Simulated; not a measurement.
# C₂H₆OS: one molecule under many settings

Aim: run C₂H₆OS under a spread of inputs, and see what each costs and gives.

Program: an electronic-structure code, Gaussian basis. Level of theory: the settings change from run to run. These are calculated values, not measurements.

## (1) The geometry

The structure was relaxed beforehand with PBE0-D4 in a triple-zeta def2 set.

SMILES `CC(O)S`, 10 atoms, charge 0, spin multiplicity 1.

Atoms are counted from 1 here; the program's logs count them from 0.

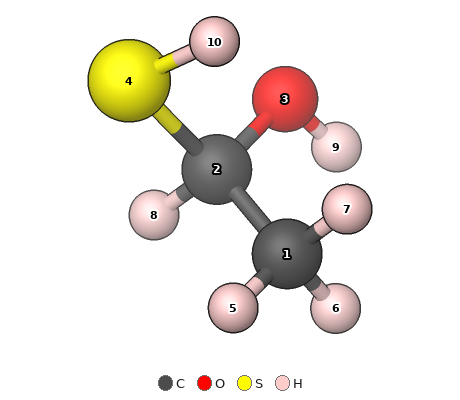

The structure; carbon dark grey, oxygen red, sulfur yellow, hydrogen pink; atoms are numbered from 1 in the order of the file.

## (2) SVWN5/aug-cc-pVTZ

Set apart from the defaults: charge +1, multiplicity 2.

in.yaml reads:

```yaml
crystal:
  periodic: [false, false, false]
  atoms:
    - {symbol: C, position_ang: [-0.819980, 0.539128, -0.149375]}
    - {symbol: C, position_ang: [0.176269, -0.586198, 0.033895]}
    - {symbol: O, position_ang: [0.866868, -0.480656, 1.258536]}
    - {symbol: S, position_ang: [1.384908, -0.681308, -1.303240]}
    - {symbol: H, position_ang: [-1.348823, 0.441310, -1.097707]}
    - {symbol: H, position_ang: [-1.560422, 0.526807, 0.658119]}
    - {symbol: H, position_ang: [-0.307869, 1.503740, -0.129020]}
    - {symbol: H, position_ang: [-0.340199, -1.554152, -0.034986]}
    - {symbol: H, position_ang: [0.215926, -0.346004, 1.955023]}
    - {symbol: H, position_ang: [1.816521, 0.586134, -1.188244]}
basis:
  gaussian: {orbitals: aug-cc-pVTZ}
total_charge: 1
magnetization: {spin_polarized: true, initial_magnetization: 1}
hamiltonian: {xc: {name: SVWN5}}
```

Command:

```bash
> dft run in.yaml --threads 2 --pin off --events-out ev --progress --plain --max-ram 4352MiB
```

What it wrote:

```text
Functional definition: SVWN5
  name "SVWN5"
  cite "Dirac, Proc. Camb. Phil. Soc. 26, 376 (1930) doi:10.1017/S0305004100016108"
  cite "Slater, Phys. Rev. 81, 385 (1951) doi:10.1103/PhysRev.81.385"
  cite "Vosko, Wilk & Nusair, Can. J. Phys. 58, 1200 (1980) doi:10.1139/p80-159"
  exchange = slater_x
  correlation = vwn5_c
1334 factors; their error is unknown
mean field evaluation 1: about -14946.7762 eV, gradient 8.1e1 eV
mean field evaluation 2: about -14696.5068 eV, gradient 1.9e2 eV
mean field evaluation 4: about -14963.6323 eV, gradient 4.9e1 eV
mean field evaluation 8: about -14973.7055 eV, gradient 1.3e1 eV
mean field evaluation 16: about -14974.8337 eV, gradient 1.1e-1 eV
mean field evaluation 32: about -14974.6524 eV, gradient 7.7e-3 eV
mean field -14974.83374476 eV, -550.3149898132 hartree, gradient 3.6e-5 eV, S^2 0.751499; 2 other end points of the search recorded, 0 dependent functions left out
reference -14974.83378883 eV, -550.3149914325 hartree; 21, 20 occupied and 305, 306 virtual orbitals, 1334 factors
Total energy: -14974.83378883 eV, -550.3149914325 hartree
```

Wall time 8.5 s (2 threads of Intel Xeon 6975P-C, shared host); peak memory 1.2 GiB.

⟨S²⟩ 0.751.

## (3) B2GP-PLYP/STO-3G

This run has charge +1, multiplicity 2, high accuracy.

in.yaml, as its differences from that of step 2:

```diff
@@ -14,5 +14,6 @@
 basis:
-  gaussian: {orbitals: aug-cc-pVTZ}
+  gaussian: {orbitals: STO-3G}
 total_charge: 1
 magnetization: {spin_polarized: true, initial_magnetization: 1}
-hamiltonian: {xc: {name: SVWN5}}
+hamiltonian: {xc: {name: B2GP-PLYP}}
+accuracy: high
```

The command is unchanged.

What it wrote, cut to the lines that bear on the results:

```text
Functional definition: B2GP-PLYP
  name "B2GP-PLYP"
  cite "Karton, Tarnopolsky, Lamère, Schatz & Martin, J. Phys. Chem. A 112, 12868 (2008) doi:10.1021/jp801805p"
  cite "Becke, Phys. Rev. A 38, 3098 (1988) doi:10.1103/PhysRevA.38.3098"
  cite "Lee, Yang & Parr, Phys. Rev. B 37, 785 (1988) doi:10.1103/PhysRevB.37.785"
[...]
617 factors; integrals over basis functions are off by at most 4.0e-8 eV
[...]
mean field -14856.65071206 eV, -545.9718434685 hartree, gradient 1.0e-8 eV, S^2 0.754318; 0 other end points of the search recorded, 0 dependent functions left out
8 core orbitals not correlated: weight in the atoms' cores, before any rotation towards them, 1.000 or more for the frozen orbitals, at most 0.000 for the correlated occupied ones
reference -14856.65072795 eV, -545.9718440528 hartree; 13, 12 occupied and 9, 10 virtual orbitals, 617 factors
second order -5.24335394 eV of doubles, -0.00000000 eV of singles
Total energy: -14858.53833537 eV, -546.0412123459 hartree
```

Wall time 1.6 s (2 threads of Intel Xeon 6975P-C, shared host).

⟨S²⟩ 0.754.

## (4) r2SCANh/x2c-TZVPPall

Options: coordinates scaled by 1.25, D3(BJ) with three-body dispersion, high accuracy.

in.yaml reads:

```yaml
crystal:
  periodic: [false, false, false]
  atoms:
    - {symbol: C, position_ang: [-1.024975, 0.673910, -0.186719]}
    - {symbol: C, position_ang: [0.220336, -0.732747, 0.042369]}
    - {symbol: O, position_ang: [1.083585, -0.600819, 1.573169]}
    - {symbol: S, position_ang: [1.731135, -0.851635, -1.629049]}
    - {symbol: H, position_ang: [-1.686028, 0.551637, -1.372134]}
    - {symbol: H, position_ang: [-1.950527, 0.658508, 0.822648]}
    - {symbol: H, position_ang: [-0.384836, 1.879674, -0.161275]}
    - {symbol: H, position_ang: [-0.425248, -1.942690, -0.043732]}
    - {symbol: H, position_ang: [0.269908, -0.432505, 2.443778]}
    - {symbol: H, position_ang: [2.270651, 0.732667, -1.485305]}
basis:
  gaussian: {orbitals: x2c-TZVPPall}
hamiltonian: {xc: {name: r2SCANh}, dispersion: d3bjatm}
accuracy: high
output: {forces: true}
```

Launched as before.

What it wrote, cut to the lines that bear on the results:

```text
Functional definition: r2SCANh
  name "r2SCANh"
  cite "Bursch, Neugebauer, Ehlert & Grimme, J. Chem. Phys. 156, 134105 (2022) doi:10.1063/5.0086040"
  cite "Furness, Kaplan, Ning, Perdew & Sun, J. Phys. Chem. Lett. 11, 8208 (2020) doi:10.1021/acs.jpclett.0c02405"
  cite "Furness, Kaplan, Ning, Perdew & Sun, J. Phys. Chem. Lett. 11, 9248 (2020) doi:10.1021/acs.jpclett.0c03077"
  parent r2scan
[...]
3878 factors; integrals over basis functions are off by at most 4.5e-8 eV
[...]
mean field -15075.96353794 eV, -554.0314411642 hartree, gradient 6.4e-8 eV, S^2 0.000000; 0 other end points of the search recorded, 0 dependent functions left out
[...]
reference -15075.96353881 eV, -554.0314411961 hartree; 21, 21 occupied and 198, 198 virtual orbitals, 3878 factors
Total energy: -15076.02161934 eV, -554.0335756161 hartree
Relativity: scalar
Atom 0 at    -1.024975     0.673910    -0.186719 Å, force    -0.241493     0.731884    -0.033336 eV/Å
Atom 1 at     0.220336    -0.732747     0.042369 Å, force    -1.097220    -0.465081     0.821320 eV/Å
Atom 2 at     1.083585    -0.600819     1.573169 Å, force    -5.376413     0.409744    -0.157716 eV/Å
Atom 3 at     1.731135    -0.851635    -1.629049 Å, force    -1.067236     3.951341     3.087707 eV/Å
Atom 4 at    -1.686028     0.551637    -1.372134 Å, force     2.365838     0.235254     3.956091 eV/Å
Atom 5 at    -1.950527     0.658508     0.822648 Å, force     3.174954    -0.106696    -3.270189 eV/Å
Atom 6 at    -0.384836     1.879674    -0.161275 Å, force    -2.056037    -4.168967    -0.061858 eV/Å
Atom 7 at    -0.425248    -1.942690    -0.043732 Å, force     2.252163     3.938716     0.388608 eV/Å
Atom 8 at     0.269908    -0.432505     2.443778 Å, force     3.396320    -0.790927    -4.482973 eV/Å
Atom 9 at     2.270651     0.732667    -1.485305 Å, force    -1.350875    -3.735266    -0.247654 eV/Å
Dipole moment:    -0.552174     0.225239     0.074052 e Å
```

Wall time 17 s (2 threads of Intel Xeon 6975P-C, shared host); peak memory 1.3 GiB.

Largest force 5.680 eV/Å, dipole 2.89 D.

## (5) wB97X-V/cc-pVTZ

Set apart from the defaults: multiplicity 3, atoms shaken by 0.15 Å, a grid of angular degree 23, high accuracy.

in.yaml reads:

```yaml
crystal:
  periodic: [false, false, false]
  atoms:
    - {symbol: C, position_ang: [-1.154616, 0.562252, -0.108805]}
    - {symbol: C, position_ang: [0.297230, -0.623286, 0.248855]}
    - {symbol: O, position_ang: [0.953260, -0.576319, 1.143903]}
    - {symbol: S, position_ang: [1.519171, -0.494362, -1.213690]}
    - {symbol: H, position_ang: [-1.289442, 0.380609, -0.918099]}
    - {symbol: H, position_ang: [-1.553462, 0.721936, 0.601480]}
    - {symbol: H, position_ang: [-0.157060, 1.324855, -0.228224]}
    - {symbol: H, position_ang: [-0.149640, -1.543201, 0.159135]}
    - {symbol: H, position_ang: [0.133405, -0.139903, 2.146633]}
    - {symbol: H, position_ang: [1.746150, 0.485972, -1.147248]}
basis:
  gaussian: {orbitals: cc-pVTZ, final_grid: {core_spheres: 8, valence_spheres: 7, degree: 23}}
magnetization: {spin_polarized: true, initial_magnetization: 2}
hamiltonian: {xc: {name: wB97X-V}}
accuracy: high
output: {forces: true}
```

The command is unchanged.

What it wrote, cut to the lines that bear on the results:

```text
Functional definition: wB97X-V
  name "wB97X-V"
  cite "Mardirossian & Head-Gordon, Phys. Chem. Chem. Phys. 16, 9904 (2014) doi:10.1039/C3CP54374A"
  cite "Becke, J. Chem. Phys. 107, 8554 (1997) doi:10.1063/1.475007"
  cite "Vydrov & Van Voorhis, J. Chem. Phys. 133, 244103 (2010) doi:10.1063/1.3521275"
[...]
      + integral(e_c_pw_opposite_spin*poly(b97_u_opposite, cos0, cos1)) + vv10(b, c)
3721 factors; integrals over basis functions are off by at most 3.8e-9 eV
426 factors; integrals over basis functions are off by at most 2.0e-9 eV
[...]
mean field -15037.54155561 eV, -552.6194593568 hartree, gradient 5.7e-8 eV, S^2 2.022092; 2 other end points of the search recorded, 0 dependent functions left out
[...]
reference -15037.54155556 eV, -552.6194593552 hartree; 22, 20 occupied and 186, 188 virtual orbitals, 3721 factors
Total energy: -15037.54155556 eV, -552.6194593552 hartree
Atom 0 at    -1.154616     0.562252    -0.108805 Å, force    18.624641     2.604657     0.528960 eV/Å
Atom 1 at     0.297230    -0.623286     0.248855 Å, force    -3.771169     0.384885   -12.765481 eV/Å
Atom 2 at     0.953260    -0.576319     1.143903 Å, force     8.124877     1.668174    12.318902 eV/Å
Atom 3 at     1.519171    -0.494362    -1.213690 Å, force    -5.633197   -22.376324    -3.428817 eV/Å
Atom 4 at    -1.289442     0.380609    -0.918099 Å, force    -4.390843    -4.502172   -16.909176 eV/Å
Atom 5 at    -1.553462     0.721936     0.601480 Å, force   -10.230480     3.268427    16.177568 eV/Å
Atom 6 at    -0.157060     1.324855    -0.228224 Å, force    -3.222515    -1.309324     0.626233 eV/Å
Atom 7 at    -0.149640    -1.543201     0.159135 Å, force    -2.992253    -2.582370    -0.886937 eV/Å
Atom 8 at     0.133405    -0.139903     2.146633 Å, force    -1.446601     0.679012     2.404895 eV/Å
Atom 9 at     1.746150     0.485972    -1.147248 Å, force     4.937540    22.165034     1.933852 eV/Å
Dipole moment:    -0.460042     0.139503    -0.320884 e Å
```

It took 41 s on 2 threads of Intel Xeon 6975P-C, shared host; peak memory 1.6 GiB.

Largest force 23.328 eV/Å, dipole 2.78 D, ⟨S²⟩ 2.022.

## (6) PBE0-DH/pcseg-2

This run has multiplicity 3.

in.yaml reads:

```yaml
crystal:
  periodic: [false, false, false]
  atoms:
    - {symbol: C, position_ang: [-0.819980, 0.539128, -0.149375]}
    - {symbol: C, position_ang: [0.176269, -0.586198, 0.033895]}
    - {symbol: O, position_ang: [0.866868, -0.480656, 1.258536]}
    - {symbol: S, position_ang: [1.384908, -0.681308, -1.303240]}
    - {symbol: H, position_ang: [-1.348823, 0.441310, -1.097707]}
    - {symbol: H, position_ang: [-1.560422, 0.526807, 0.658119]}
    - {symbol: H, position_ang: [-0.307869, 1.503740, -0.129020]}
    - {symbol: H, position_ang: [-0.340199, -1.554152, -0.034986]}
    - {symbol: H, position_ang: [0.215926, -0.346004, 1.955023]}
    - {symbol: H, position_ang: [1.816521, 0.586134, -1.188244]}
basis:
  gaussian: {orbitals: pcseg-2}
magnetization: {spin_polarized: true, initial_magnetization: 2}
hamiltonian: {xc: {name: PBE0-DH}}
output: {forces: true}
```

Launched as before.

What it wrote, cut to the lines that bear on the results:

```text
Functional definition: PBE0-DH
  name "PBE0-DH"
  cite "Brémond & Adamo, J. Chem. Phys. 135, 024106 (2011) doi:10.1063/1.3604569"
  cite "Perdew, Burke & Ernzerhof, Phys. Rev. Lett. 77, 3865 (1996) doi:10.1103/PhysRevLett.77.3865"
[...]
1230 factors; integrals over basis functions are off by at most 9.3e-4 eV
[...]
a density is far from that of the atoms, so the factors are made again for it
1254 factors; integrals over basis functions are off by at most 9.3e-4 eV
[...]
mean field -15038.85449512 eV, -552.6677089938 hartree, gradient 2.0e-6 eV, S^2 2.009971; 4 other end points of the search recorded, 0 dependent functions left out
8 core orbitals not correlated: weight in the atoms' cores, before any rotation towards them, 1.000 or more for the frozen orbitals, at most 0.000 for the correlated occupied ones
[...]
Atom 0 at    -0.819980     0.539128    -0.149375 Å, force     0.084535     0.163202    -0.059826 eV/Å
Atom 1 at     0.176269    -0.586198     0.033895 Å, force    -1.439070     0.809661     1.974699 eV/Å
Atom 2 at     0.866868    -0.480656     1.258536 Å, force    -0.226106     0.018866    -0.079311 eV/Å
Atom 3 at     1.384908    -0.681308    -1.303240 Å, force     0.713081    -4.054980    -2.656077 eV/Å
Atom 4 at    -1.348823     0.441310    -1.097707 Å, force    -0.028267     0.001656     0.057892 eV/Å
Atom 5 at    -1.560422     0.526807     0.658119 Å, force     0.142642    -0.060172    -0.175090 eV/Å
Atom 6 at    -0.307869     1.503740    -0.129020 Å, force    -0.002471    -0.111947    -0.044241 eV/Å
Atom 7 at    -0.340199    -1.554152    -0.034986 Å, force     0.360198     0.229708    -0.137301 eV/Å
Atom 8 at     0.215926    -0.346004     1.955023 Å, force     0.333273    -0.011245    -0.297661 eV/Å
Atom 9 at     1.816521     0.586134    -1.188244 Å, force     0.062185     3.015251     1.416915 eV/Å
Dipole moment:    -0.512478     0.035541     0.178024 e Å
```

Run time: 32 s. Hardware: 2 threads of Intel Xeon 6975P-C, shared host; peak memory 1 GiB.

Largest force 4.900 eV/Å, dipole 2.61 D, ⟨S²⟩ 2.010.

(Continued in part 2 of 2.)
